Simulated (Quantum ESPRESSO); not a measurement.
## NaBi (P4/mmm): zone-centre phonons

Aim: the zone-centre modes of NaBi (P4/mmm).

Program: Quantum ESPRESSO 7.5. Level of theory: DFT LDA, scalar-relativistic, plane waves, PseudoDojo norm-conserving pseudopotentials. Results are calculated unless marked as measured.

### 1. Starting point

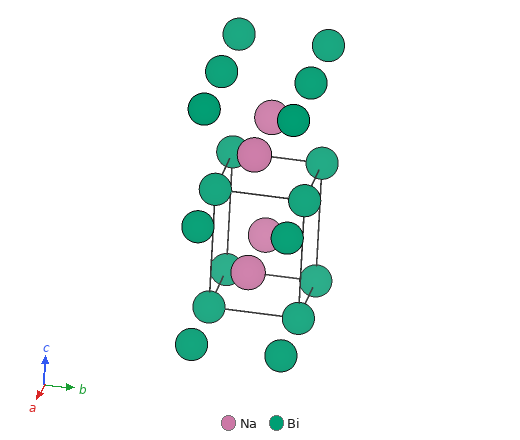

The starting structure, seen from a free direction (sodium pink, bismuth teal). 2×1×2 cells are drawn. Some periodic images of atoms are drawn too.

Structure file:

```
CELL_PARAMETERS angstrom
3.40520 0.00000 0.00000
0.00000 3.40520 0.00000
0.00000 0.00000 4.86714
ATOMIC_POSITIONS crystal
Na 0.50000 0.50000 0.50000
Bi 0.00000 0.00000 0.00000
```

### 2. A probe with smearing

A cheap run with smearing and empty bands tells whether the crystal has a gap, which decides between fixed occupations and smearing later on.

probe.in reads:

```
 &control
    calculation='scf',
    prefix='x',
    outdir='./tmp',
    pseudo_dir='./pseudo',
    tprnfor=.true.,
    tstress=.true.,
    verbosity='high',
 /
 &system
    ibrav=6,
    celldm(1)=6.43490224,
    celldm(3)=1.42932381,
    nat=2,
    ntyp=2,
    ecutwfc=88.0,
    occupations='smearing',
    smearing='gaussian',
    degauss=0.01,
 /
 &electrons
    conv_thr=1.0d-07,
    mixing_beta=0.7,
    electron_maxstep=100,
 /
ATOMIC_SPECIES
 Na     22.9898  Na.upf
 Bi    208.9804  Bi.upf
ATOMIC_POSITIONS crystal
 Na     0.500000000   0.500000000   0.500000000
 Bi     0.000000000   0.000000000   0.000000000
K_POINTS automatic
 6 6 4 0 0 0
```

On the command line:

```sh
OMP_NUM_THREADS=1 mpirun -n 4 pw.x -nk 4 -in probe.in > probe.out
```

The log of the run:

```text
[banners, grids, parts of the stress and lines that vanish by symmetry left out]
Program PWSCF v.7.5
     bravais-lattice index     =            6
     lattice parameter (alat)  =       6.4349  a.u.
[...]
kinetic-energy cutoff     =      88.0000  Ry
     charge density cutoff     =     352.0000  Ry
     scf convergence threshold =      1.0E-07
[...]
Exchange-correlation= SLA  PW   NOGX NOGC
                           (   1   4   0   0   0   0   0)
[...]
16 Sym. Ops., with inversion, found
[...]
(     0          1          0      )
                  (     0          0          1      )
[...]
(  0.0000000  1.0000000  0.0000000 )
                  (  0.0000000  0.0000000  1.0000000 )
[...]
(     0         -1          0      )
                  (     0          0          1      )
[...]
(  0.0000000  0.0000000 -1.0000000 )
[...]
(     1          0          0      )
                  (     0          0         -1      )
[...]
( -1.0000000  0.0000000  0.0000000 )
                  (  0.0000000  0.0000000 -1.0000000 )
[...]
number of k points=    30  Gaussian smearing, width (Ry)=  0.0100
[...]
End of self-consistent calculation
[...]
the Fermi energy is     7.6710 ev
!    total energy              =    -255.11981800 Ry
[...]
convergence has been achieved in   5 iterations
[...]
atom    1 type  1   force =     0.00000000    0.00000000    0.00000000
     atom    2 type  2   force =     0.00000000    0.00000000    0.00000000
[...]
Total force =     0.000000     Total SCF correction =     0.000000
[...]
total   stress  (Ry/bohr**3)                   (kbar)     P=      -19.04
[...]
XML data file, charge density, pseudopotentials, collected wavefunctions

   JOB DONE.
```

The job ended after 7.5 s (4 MPI ranks of Intel Xeon at 2.70GHz, shared host).

Numbers from this step:

```
volume per atom   : 28.22 Å³
pressure          : -1.904 GPa
gap on the k-mesh : 0 eV
```

No gap opens on this mesh, so smearing is kept; the start stands at -1.9 GPa.

### 3. Relaxing the cell and atoms

The relaxation runs at a cutoff a fifth above that of the response, since stress converges more slowly with the basis than frequencies do. Forces and stress are brought to rest with tight thresholds.

relax.in reads:

```
 &control
    calculation='vc-relax',
    prefix='x',
    outdir='./tmp',
    pseudo_dir='./pseudo',
    tprnfor=.true.,
    tstress=.true.,
    forc_conv_thr=2.0d-05,
    etot_conv_thr=1.0d-07,
    nstep=40,
 /
 &system
    ibrav=6,
    celldm(1)=6.43490224,
    celldm(3)=1.42932381,
    nat=2,
    ntyp=2,
    ecutwfc=106,
    occupations='smearing',
    smearing='mv',
    degauss=0.02,
 /
 &electrons
    conv_thr=1.0d-11,
    mixing_beta=0.7,
    electron_maxstep=100,
 /
 &ions
 /
 &cell
    press_conv_thr=0.2,
 /
ATOMIC_SPECIES
 Na     22.9898  Na.upf
 Bi    208.9804  Bi.upf
ATOMIC_POSITIONS crystal
 Na     0.500000000   0.500000000   0.500000000
 Bi     0.000000000   0.000000000   0.000000000
K_POINTS automatic
 12 12 8 0 0 0
```

On the command line:

```sh
OMP_NUM_THREADS=1 mpirun -n 4 pw.x -nk 4 -in relax.in > relax.out
```

The log of the run:

```text
[banners, grids, parts of the stress and lines that vanish by symmetry left out]
[banner, memory and clock lines left out]
Program PWSCF v.7.5

[...]
kinetic-energy cutoff     =     106.0000  Ry
     charge density cutoff     =     424.0000  Ry
     scf convergence threshold =      1.0E-11
[...]
energy convergence thresh.=      1.0E-07
     force convergence thresh. =      2.0E-05
     press convergence thresh. =      2.0E-01
     Exchange-correlation= SLA  PW   NOGX NOGC
                           (   1   4   0   0   0   0   0)
[...]
16 Sym. Ops., with inversion, found
[...]
number of k points=   140  Marzari-Vanderbilt smearing, width (Ry)=  0.0200
[...]
End of self-consistent calculation
[...]
the Fermi energy is     7.4771 ev
!    total energy              =    -255.11999512 Ry
[...]
convergence has been achieved in   7 iterations
[...]
atom    1 type  1   force =     0.00000000    0.00000000    0.00000000
     atom    2 type  2   force =     0.00000000    0.00000000    0.00000000
     Total force =     0.000000     Total SCF correction =     0.000000
[...]
total   stress  (Ry/bohr**3)                   (kbar)     P=      -19.96
[...]
number of bfgs steps    =   0
[...]
CELL_PARAMETERS (alat=  6.43490224)
[...]
ATOMIC_POSITIONS (crystal)
Na               0.5000000000        0.5000000000        0.5000000000
Bi               0.0000000000        0.0000000000        0.0000000000
[...]
New effective cutoffs (rho, wfc):  427.09  106.81
[...]
End of self-consistent calculation
[...]
the Fermi energy is     7.6028 ev
!    total energy              =    -255.12049681 Ry
[...]
convergence has been achieved in   5 iterations
[...]
atom    1 type  1   force =     0.00000000    0.00000000    0.00000000
     atom    2 type  2   force =     0.00000000    0.00000000    0.00000000
     Total force =     0.000000     Total SCF correction =     0.000000
[...]
total   stress  (Ry/bohr**3)                   (kbar)     P=      -17.04
[...]
number of bfgs steps    =   1
[...]
WARNING: bfgs curvature condition failed, Theta= 0.944
[...]
CELL_PARAMETERS (alat=  6.43490224)
[...]
ATOMIC_POSITIONS (crystal)
Na               0.5000000000        0.5000000000        0.5000000000
Bi               0.0000000000        0.0000000000        0.0000000000
[...]
New effective cutoffs (rho, wfc):  431.89  108.05
[...]
End of self-consistent calculation
[...]
the Fermi energy is     7.7947 ev
!    total energy              =    -255.12109051 Ry
[...]
convergence has been achieved in   6 iterations
[...]
atom    1 type  1   force =     0.00000000    0.00000000    0.00000000
     atom    2 type  2   force =     0.00000000    0.00000000    0.00000000
     Total force =     0.000000     Total SCF correction =     0.000000
[...]
total   stress  (Ry/bohr**3)                   (kbar)     P=      -12.36
[...]
number of bfgs steps    =   2
[...]
CELL_PARAMETERS (alat=  6.43490224)
[...]
ATOMIC_POSITIONS (crystal)
[...]
New effective cutoffs (rho, wfc):  439.26  109.95
[...]
End of self-consistent calculation
[...]
the Fermi energy is     8.0908 ev
[...]
number of bfgs steps    =   5
[...]
the Fermi energy is     8.2535 ev
!    total energy              =    -255.12167453 Ry
[...]
convergence has been achieved in   4 iterations
[...]
atom    1 type  1   force =     0.00000000    0.00000000    0.00000000
     atom    2 type  2   force =     0.00000000    0.00000000    0.00000000
     Total force =     0.000000     Total SCF correction =     0.000000
[...]
total   stress  (Ry/bohr**3)                   (kbar)     P=       -0.04
[...]
number of bfgs steps    =   6
[...]
WARNING: bfgs curvature condition failed, Theta= 0.880
[...]
the Fermi energy is     8.2535 ev
!    total energy              =    -255.12167456 Ry
[...]
convergence has been achieved in   4 iterations
[...]
atom    1 type  1   force =     0.00000000    0.00000000    0.00000000
     atom    2 type  2   force =     0.00000000    0.00000000    0.00000000
     Total force =     0.000000     Total SCF correction =     0.000000
[...]
total   stress  (Ry/bohr**3)                   (kbar)     P=       -0.04
[...]
number of bfgs steps    =   7
[...]
New effective cutoffs (rho, wfc):  443.23  110.97
[...]
the Fermi energy is     8.2537 ev
!    total energy              =    -255.12167460 Ry
[...]
convergence has been achieved in   4 iterations
[...]
atom    1 type  1   force =     0.00000000    0.00000000    0.00000000
     atom    2 type  2   force =     0.00000000    0.00000000    0.00000000
     Total force =     0.000000     Total SCF correction =     0.000000
[...]
total   stress  (Ry/bohr**3)                   (kbar)     P=       -0.04
[...]
number of bfgs steps    =   8
[...]
CELL_PARAMETERS (alat=  6.43490224)
[...]
ATOMIC_POSITIONS (crystal)
[...]
New effective cutoffs (rho, wfc):  443.22  110.97
[...]
End of self-consistent calculation
[...]
the Fermi energy is     8.2541 ev
!    total energy              =    -255.12167466 Ry
[...]
convergence has been achieved in   4 iterations
[...]
atom    1 type  1   force =     0.00000000    0.00000000    0.00000000
     atom    2 type  2   force =     0.00000000    0.00000000    0.00000000
     Total force =     0.000000     Total SCF correction =     0.000000
[...]
total   stress  (Ry/bohr**3)                   (kbar)     P=       -0.03
[...]
bfgs converged in  10 scf cycles and   9 bfgs steps
[...]
End of BFGS Geometry Optimization
     Final enthalpy           =    -255.1216746556 Ry
     File ./tmp/x.bfgs deleted, as requested
[...]
CELL_PARAMETERS (alat=  6.43490224)
[...]
ATOMIC_POSITIONS (crystal)
Na               0.5000000000        0.5000000000        0.5000000000
Bi               0.0000000000        0.0000000000        0.0000000000
[...]
Final scf calculation at the relaxed structure.
[...]
kinetic-energy cutoff     =     106.0000  Ry
     charge density cutoff     =     424.0000  Ry
     scf convergence threshold =      1.0E-13
[...]
press convergence thresh. =      2.0E-01
     Exchange-correlation= SLA  PW   NOGX NOGC
                           (   1   4   0   0   0   0   0)
[...]
16 Sym. Ops., with inversion, found
[...]
number of k points=   140  Marzari-Vanderbilt smearing, width (Ry)=  0.0200
[...]
c_bands:  1 eigenvalues not converged
[...]
End of self-consistent calculation
[...]
the Fermi energy is     8.2541 ev
!    total energy              =    -255.12167360 Ry
[...]
convergence has been achieved in   9 iterations
[...]
atom    1 type  1   force =     0.00000000    0.00000000    0.00000000
     atom    2 type  2   force =     0.00000000    0.00000000    0.00000000
     Total force =     0.000000     Total SCF correction =     0.000000
[...]
total   stress  (Ry/bohr**3)                   (kbar)     P=       -0.03
[...]
XML data file, charge density, pseudopotentials, collected wavefunctions
```

The job ended after 6.5 min (4 MPI ranks; 26 min of CPU time).

Relaxation path:

```
step  energy less that of the first step (eV)  largest force (eV/Å)  pressure (GPa)  volume (Å³)
   1                                   0.0000                0.0000           -2.00        56.44
   2                                  -0.0068                0.0000           -1.70        55.86
   3                                  -0.0149                0.0000           -1.24        55.01
   4                                  -0.0219                0.0000           -0.46        53.75
   5                                  -0.0228                0.0000            0.03        53.04
   6                                  -0.0228                0.0000            0.00        53.08
   7                                  -0.0228                0.0000            0.00        53.08
   8                                  -0.0228                0.0000            0.00        53.08
   9                                  -0.0229                0.0000            0.00        53.08
  10                                  -0.0229                0.0000            0.00        53.08
  11                                  -0.0228                0.0000            0.00        53.08
```

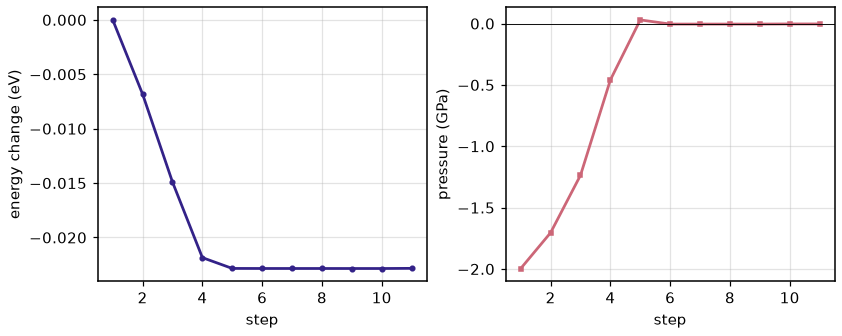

Energy and pressure along the relaxation.

```
conventional cell, symmetrised  before  after  change
                         a (Å)   3.405  3.328  -2.3 %
                         b (Å)   3.405  3.328  -2.3 %
                         c (Å)   4.867  4.792  -1.5 %
              volume (Å³/atom)   28.22  26.54  -6.0 %
```

Final coordinates:

```
Na Bi
1.0
     3.32812    0.00000    0.00000
     0.00000    3.32812    0.00000
     0.00000    0.00000    4.79194
Na Bi
1 1
Cartesian
  1.6641 1.6641 2.3960
  0.0000 0.0000 0.0000
```

The last row of the table of steps is pw.x's closing run on a basis chosen anew for the final cell, so its energy can jump.

This step gave:

* volume per atom: 26.54 Å³
* pressure: -0.002333 GPa

The volume changes by -6.0 % from the cell with which this run began.

### 4. Self-consistent run for the response

The response is built on this ground state, so it is converged far tighter than an energy would need. Smearing stays on, as the first look found no gap above 0.3 eV.

scf.in reads:

```
 &control
    calculation='scf',
    prefix='x',
    outdir='./tmp',
    pseudo_dir='./pseudo',
    tprnfor=.true.,
    tstress=.true.,
 /
 &system
    ibrav=6,
    celldm(1)=6.28923189,
    celldm(3)=1.43983409,
    nat=2,
    ntyp=2,
    ecutwfc=88.0,
    occupations='smearing',
    smearing='mv',
    degauss=0.02,
 /
 &electrons
    conv_thr=1.0d-12,
    mixing_beta=0.7,
    electron_maxstep=100,
 /
ATOMIC_SPECIES
 Na     22.9898  Na.upf
 Bi    208.9804  Bi.upf
ATOMIC_POSITIONS crystal
 Na     0.500000000   0.500000000   0.500000000
 Bi     0.000000000   0.000000000   0.000000000
K_POINTS automatic
 12 12 8 0 0 0
```

On the command line:

```sh
OMP_NUM_THREADS=1 mpirun -n 4 pw.x -nk 4 -in scf.in > scf.out
```

The log of the run:

```text
[banners, grids, parts of the stress and lines that vanish by symmetry left out]
[banner, memory and clock lines left out]
Program PWSCF v.7.5

[...]
kinetic-energy cutoff     =      88.0000  Ry
     charge density cutoff     =     352.0000  Ry
     scf convergence threshold =      1.0E-12
[...]
Exchange-correlation= SLA  PW   NOGX NOGC
                           (   1   4   0   0   0   0   0)
[...]
16 Sym. Ops., with inversion, found
[...]
number of k points=   140  Marzari-Vanderbilt smearing, width (Ry)=  0.0200
[...]
End of self-consistent calculation
[...]
the Fermi energy is     8.2541 ev
!    total energy              =    -255.12164962 Ry
[...]
convergence has been achieved in   8 iterations
[...]
atom    1 type  1   force =     0.00000000    0.00000000    0.00000000
     atom    2 type  2   force =     0.00000000    0.00000000    0.00000000
     Total force =     0.000000     Total SCF correction =     0.000000
[...]
total   stress  (Ry/bohr**3)                   (kbar)     P=       -0.03
[...]
XML data file, charge density, pseudopotentials, collected wavefunctions
```

Wall time 31 s (4 MPI ranks); 2.1 min of CPU time.

This step gave:

| Property | Result |
| --- | --- |
| pressure | -0.003333 GPa |

The cell stands at -0.0033 GPa, close enough for phonons.

(Continued in part 2 of 2.)

[Host names and launcher messages were left out of these logs when they were recorded.]

[Logs are printed without paths, hosts, clocks, repeated set-up lines and the standing remarks that a program may print on its own settings, such as how far it seeks lower states.]

[Hosts, paths, dates, database ids (printed as entryN), source tags and the programs' standing remarks are cut or masked in the printed files.]
